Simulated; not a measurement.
Run report: NaAsF6, single-point calculation

- system: NaAsF6 (Fm-3m, 8 atoms in the cell)
- method: DFT PBE, scalar-relativistic, plane waves, PAW, no spin polarisation

The structure derives from a Materials Project entry. Figures and captions count atoms from 1; the log counts them from 0 in places.

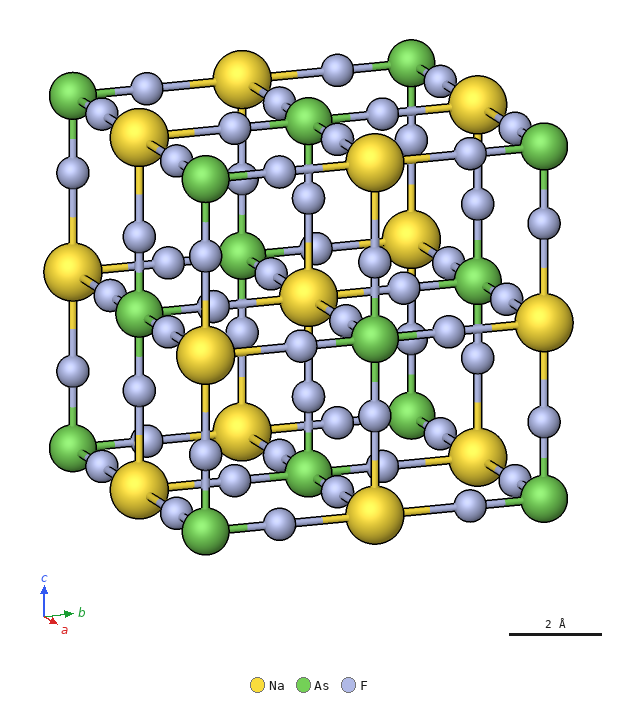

*The input geometry (ball-and-stick view of the cell 4 times as large as that of the calculation, set on its symmetry axes, seen slightly off an axis). An atom can appear more than once, as a periodic image.*

Near neighbours in the periodic cell (some may lie outside the picture): Na has 6 F at 2.24 Å; As has 6 F at 1.74 Å; F has 1 As at 1.74 Å and 1 Na at 2.24 Å.

## Results in brief

| quantity | value |
| --- | --- |
| outcome | converged |
| space group (tolerance 0.01 Å) | Fm-3m (225) |
| electrons treated | 66 |
| free energy | −11194.9580 eV |
| Fermi energy | 1.257 eV |
| gap on the k-point mesh | 5.57 eV |
| pressure | 4.19 GPa |
| largest force (length of the vector) | 0.488 eV/Å |
| hardware | 2 threads of Intel Xeon @ 2.70GHz, 189 GiB of memory available, shared host |
| wall time | 24 s (CPU time 46 s) |
| peak memory | 0.46 GiB |

## Input
```yaml
crystal:
  lattice:
    - [0.0, 3.98304932, 3.98304932]
    - [3.98304932, 0.0, 3.98304932]
    - [3.98304932, 3.98304932, 0.0]
  atoms:
    - { symbol: Na, position: [0.5, 0.5, 0.5] }
    - { symbol: As, position: [0.0, 0.0, 0.0] }
    - { symbol: F, position: [0.78162988, 0.78162988, 0.21837012] }
    - { symbol: F, position: [0.21837012, 0.78162988, 0.21837012] }
    - { symbol: F, position: [0.78162988, 0.21837012, 0.21837012] }
    - { symbol: F, position: [0.21837012, 0.21837012, 0.78162988] }
    - { symbol: F, position: [0.78162988, 0.21837012, 0.78162988] }
    - { symbol: F, position: [0.21837012, 0.78162988, 0.78162988] }
basis:
  ecutwfc: 420
  fft_grid_basis: typed
kpoints:
  mp_grid: { grid: [6, 6, 6] }
hamiltonian:
  xc: pbe
  pseudopotentials: { kind: paw }
scf:
  occupations: { method: gaussian, width: 0.05 }
output:
  forces: true
  stress: true
  eigenvalues: true
  bader: true
  write_density: true
  volumetric_format: npy
  elf: true
```

Command:
```bash
dft run input.yaml --threads 2 --pin off --max-ram 4096MiB --backend cpu --events-out ev --progress --plain --runs-dir out
```

## What the program printed
```
Engine: dft, x86_64-unknown-linux-gnu
Pseudopotentials: kind: paw
Pseudopotential: Na, paw, valence charge 9, recommended cutoff 420 eV (normal), Na.paw
Pseudopotential: As, paw, valence charge 15, recommended cutoff 420 eV (normal), As.paw
Pseudopotential: F, paw, valence charge 7, recommended cutoff 420 eV (normal), F.paw
Functional definition: PBE
  parameter kappa = 0.804
  parameter beta = 0.06672455060314922
  exchange = pbe_x(kappa = kappa, mu = beta*pi^2/3)
  correlation = pbe_c(beta = beta)
Crystal: 8 atoms, lattice volume = 126.380 Å³
Basis set: ecut = 420 eV, 2445 PW (Γ), exchange–correlation on 80×80×80 points (8 copies of the dense FFT grid, shifted against one another)
Bands: 41, of which v1, the nominal top of the filled ones, is band 33 counted from 1 (32 counted from 0)
Symmetry: 48 space group operations
Space group: Fm-3m (ITA 225), of the structure as read, at distance tolerance 5.0e-5 Å
k-points: 16 of 216
Non-local potential: Na, projectors of the file, l = 0: 3, l = 1: 2, l = 2: 1
Non-local potential: As, projectors of the file, l = 0: 2, l = 1: 2, l = 2: 3, l = 3: 1
Non-local potential: F, projectors of the file, l = 0: 2, l = 1: 2, l = 2: 1
PAW form: soft (Blöchl's): semilocal exchange-correlation on the pseudo side does not see the compensation charge
PAW one-centre angular grid: Na, 110 points (default); XC on 64 Gauss nodes
PAW one-centre angular grid: As, 590 points (default); XC on 64 Gauss nodes
PAW one-centre angular grid: F, 110 points (default); XC on 64 Gauss nodes
Initial density: superposition of atomic densities (neutral atoms: chi_scale 0, normalization atom), corrected by the library's trained network
Initial wavefunctions: pseudopotential atomic-orbital guess
Functional: x = pbe(κ = 0.804, μ = 0.2195149727645171), c = pbe(β = 0.06672455060314922)
SCF iter   1: F=—  HF=-11194.957384 eV  |F-HF|=—  |Δ(HF+E_count)|=         —  Δρ=1.24e-3  dr2=1.16e-3  ethr=1.77e-3  ⟨swp⟩=5.4  Hψ=2791  notcnv=0  defer=4
preconditioner: auto → Resta (q_TF=auto, 2.448 Å⁻¹)  ε∞=2.5  [insulator: Δε(μ)=5.586 eV  Ē_g=19.795 eV  σ=0.050 eV  W_gap=1.00  n_scr=26 (ndim 8)  ℏωp=24.3 eV  f_vac=0.361  D(μ)=0.00/eV (n_scr^D=0)  ε∞_Penn≈2.5]
SCF iter   2: F=—  HF=-11194.957381 eV  |F-HF|=—  |Δ(HF+E_count)|=   3.52e-6  Δρ=5.10e-4  dr2=9.83e-5  ethr=1.76e-6  ⟨swp⟩=2.1  Hψ=1393  notcnv=0  defer=26
SCF iter   3: F=—  HF=-11194.957915 eV  |F-HF|=—  |Δ(HF+E_count)|=   5.34e-4  Δρ=2.45e-4  dr2=2.83e-5  ethr=1.49e-7  ⟨swp⟩=2.7  Hψ=1076  notcnv=0  defer=26
SCF iter   4: F=—  HF=-11194.957966 eV  |F-HF|=—  |Δ(HF+E_count)|=   5.12e-5  Δρ=2.70e-5  dr2=1.36e-6  ethr=4.28e-8  ⟨swp⟩=2.1  Hψ=830  notcnv=0  defer=26
SCF iter   5: F=—  HF=-11194.957963 eV  |F-HF|=—  |Δ(HF+E_count)|=   2.89e-6  Δρ=1.10e-5  dr2=1.35e-7  ethr=2.05e-9  ⟨swp⟩=2.1  Hψ=1020  notcnv=0  defer=26
SCF iter   6: F=-11194.957963 eV  HF=-11194.957963 eV  |F-HF|=3.54e-8  |Δ(HF+E_count)|=   3.18e-7  Δρ=3.34e-6  dr2=8.66e-9  ethr=1.52e-10  ⟨swp⟩=9.1  Hψ=2929  notcnv=0
SCF 1 converged in 6 iterations: F = -11194.957963 eV  dr2 = 8.66e-9
  greatest PAW one-centre occupation: 1.000 electrons in one spin orbital (limit 2), on the As atom at site 1 (counted from 0), in its partial waves of l = 2
```

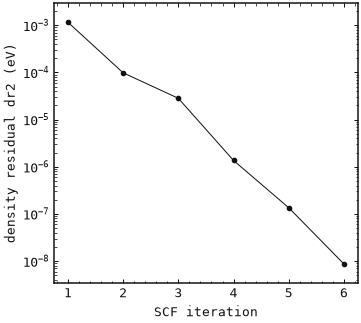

*Convergence of the self-consistent field: density residual dr2 against the SCF iteration.*

The residual falls at every step.

```
SCF converged after 6 iterations
Free energy (F): -11194.957963 eV
Harris-Foulkes:  -11194.957963 eV  (|F-HF|=3.54e-8)
Internal energy: -11194.957963 eV  (E = F + TS)
E sigma→0 (E₀):  -11194.957963 eV
Fermi energy:    1.256534 eV
--- Per-component energies (eV) ---
  E_band       = -981.790111
  E_kinetic    = 1465.860792
  E_local      = -9081.789974  (includes V_loc(G=0)·N_el)
  E_nonlocal   = -105.217717
  E_hartree    = 3850.395173
  E_xc         = -593.926408
  E_vxc        = -739.735352  (∫ρ·V_xc dr)
  E_paw        = -3312.673763  (= ΣΔE_a)
  E_vpaw       = -221.706596  (= ΣTr[D̂ρ^β])
  E_aug_tail   = 0.012151  (compensation charges beyond the density's cutoff)
  E_ewald      = -3417.618218
  E_smearing   = -0.000000  (= −TS)
  E_closure    = 0.000000  (closes the sum)
  Σ components = -11194.957963   (vs F -11194.957963, Δ=0.00e0)
--- Forces (eV/Å), atoms counted from 1 ---
  atom   1  Na     0.00000000     0.00000000     0.00000000
  atom   2  As     0.00000000    -0.00000000    -0.00000000
  atom   3  F      0.00000000    -0.00000000    -0.48840180
  atom   4  F      0.00000000     0.48840180     0.00000000
  atom   5  F      0.48840180    -0.00000000     0.00000000
  atom   6  F      0.00000000     0.00000000     0.48840180
  atom   7  F     -0.00000000    -0.48840180    -0.00000000
  atom   8  F     -0.48840180     0.00000000    -0.00000000
  max |Σ_I F_I| component: 1.68e-16 eV/Å
--- Stress (GPa, compression-positive) ---
        4.193551       0.000000       0.000000
        0.000000       4.193551       0.000000
       -0.000000      -0.000000       4.193551
  P = ⅓ Tr σ = 4.1936 GPa (41.936 kbar)
--- Band table (eV; the first three rows and the last of 16) ---
  k-point 0: bands = ["-48.0977", "-36.5593", "-36.5593", "-36.3943", "-36.3943", "-36.3943", "-23.9232", "-22.3690", "-22.3690", "-22.3690", "-21.4858", "-21.4858", "-19.9795", "-19.9795", "-19.9795", "-10.0871", "-6.1724", "-6.1724", "-6.1724", "-3.9134", "-3.9134", "-3.9134", "-3.4033", "-3.4033", "-2.3917", "-2.3917", "-2.3917", "-2.3067", "-2.3067", "-2.3067", "-1.5296", "-1.5296", "-1.5296", "4.0421", "8.0178", "10.3304", "10.3304", "10.3304", "11.0452", "13.5167", "13.5167"]
  k-point 1: bands = ["-48.0977", "-36.5593", "-36.5593", "-36.3943", "-36.3943", "-36.3943", "-23.9185", "-22.3721", "-22.3560", "-22.3560", "-21.5095", "-21.5095", "-19.9878", "-19.9692", "-19.9692", "-10.0337", "-6.2215", "-6.1371", "-6.1371", "-3.8874", "-3.8676", "-3.8676", "-3.4312", "-3.4312", "-2.5122", "-2.4226", "-2.4226", "-2.3320", "-2.3320", "-2.2860", "-1.5708", "-1.5708", "-1.5540", "4.2537", "8.1103", "10.1537", "10.4817", "10.4817", "10.9790", "13.5323", "13.5323"]
  k-point 2: bands = ["-48.0977", "-36.5593", "-36.5593", "-36.3943", "-36.3943", "-36.3943", "-23.9090", "-22.3784", "-22.3277", "-22.3277", "-21.5583", "-21.5583", "-20.0043", "-19.9492", "-19.9492", "-9.9220", "-6.3250", "-6.0626", "-6.0626", "-3.8218", "-3.7751", "-3.7751", "-3.4729", "-3.4729", "-2.7547", "-2.5563", "-2.5563", "-2.3270", "-2.3270", "-2.2397", "-1.6510", "-1.6510", "-1.6067", "4.7011", "8.3116", "9.6861", "10.8283", "10.8283", "10.9495", "13.2888", "13.2888"]
  k-point 15: bands = ["-48.0977", "-36.5593", "-36.5593", "-36.3943", "-36.3943", "-36.3943", "-23.8807", "-22.3815", "-22.3779", "-22.3471", "-21.5501", "-21.5187", "-19.9781", "-19.9775", "-19.9667", "-9.8458", "-6.1344", "-6.0610", "-6.0223", "-3.8650", "-3.8212", "-3.6521", "-3.5060", "-3.4683", "-2.7650", "-2.6589", "-2.5708", "-2.4149", "-2.3909", "-2.3761", "-1.8430", "-1.7527", "-1.6008", "5.0924", "9.3715", "9.7271", "9.8540", "11.2179", "11.2853", "11.5729", "12.4429"]
--- Bader charges: 8 sites ---
  site symbol  charge [e]  shift [e]
     0     Na      0.9195     0.0006
     1     As      3.1754     0.0256
     2      F     -0.6825     0.0042
     3      F     -0.6825     0.0042
     4      F     -0.6825     0.0042
     5      F     -0.6825     0.0042
     6      F     -0.6825     0.0042
     7      F     -0.6825     0.0042
  estimated error of the sums over rays = 9.7e-5 e
```

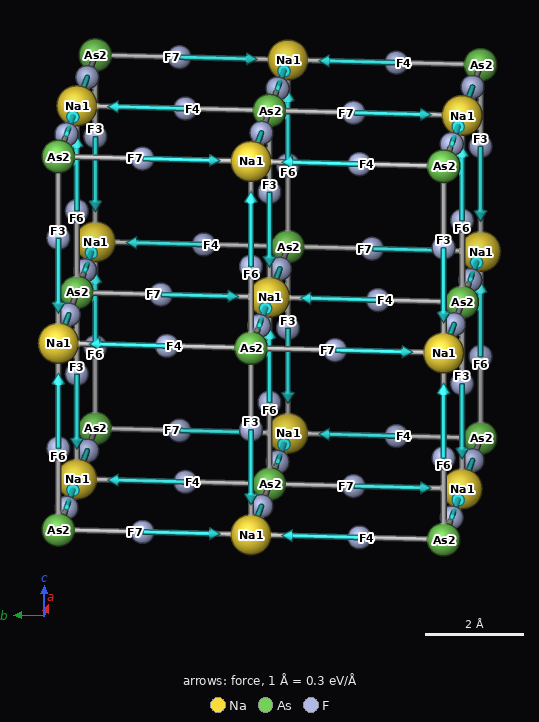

*Forces on the atoms as teal arrows (ball-and-stick view of the cell 4 times as large as that of the calculation, set on its symmetry axes, seen at an oblique angle; atoms are numbered from 1 in the order of the input).*

The largest act on all 6 F atoms (0.49 eV/Å). The geometry is not a stationary point of this energy.

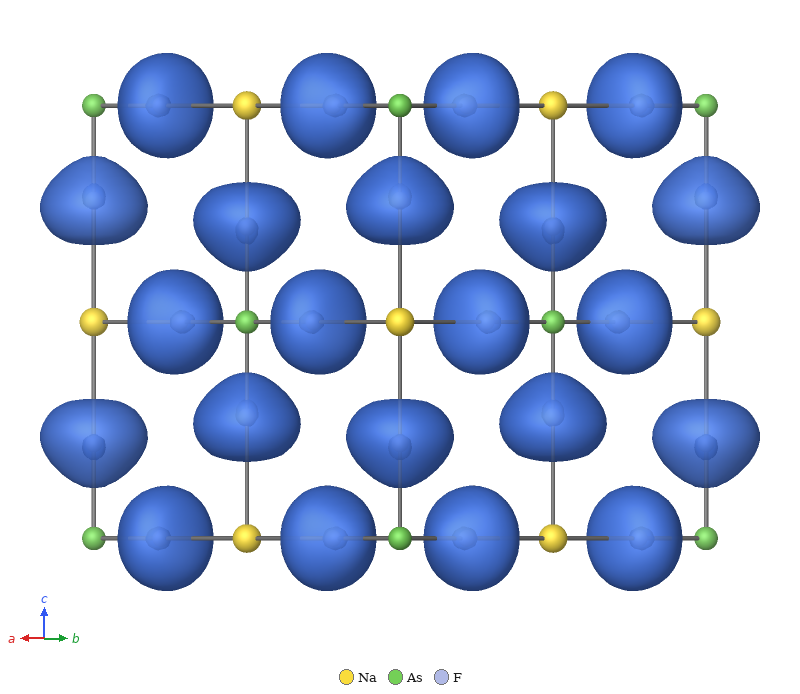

*Isosurface of the ELF at 0.6 (blue), seen along [110]. Only the valence region is drawn (cores and ρ < 0.01 e/Å³ removed). Sticks mark near contacts. The outline is the cell set on symmetry axes.*

Profiles from the grid: As–F (1.74 Å): the ELF peaks at about 0.75 between the atoms. In a PAW calculation such maps are meaningful between the atoms, not at the nuclei.

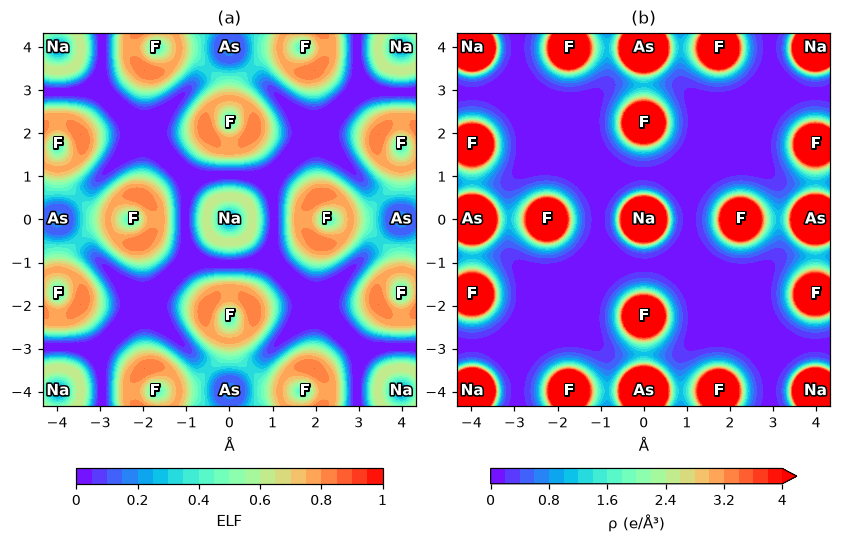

*(a) ELF; (b) valence pseudo-density on the (001) plane of the conventional cell.*

As–F (1.74 Å): the density is about 1.1 e/Å³ at the midpoint; the ELF peaks at about 0.75 between the atoms. Away from the nuclei the density in this plane falls to 0.005 e/Å³ at its lowest. The strong features right at Na lie inside the PAW spheres (semicore, d or f shells) and say nothing about bonding.
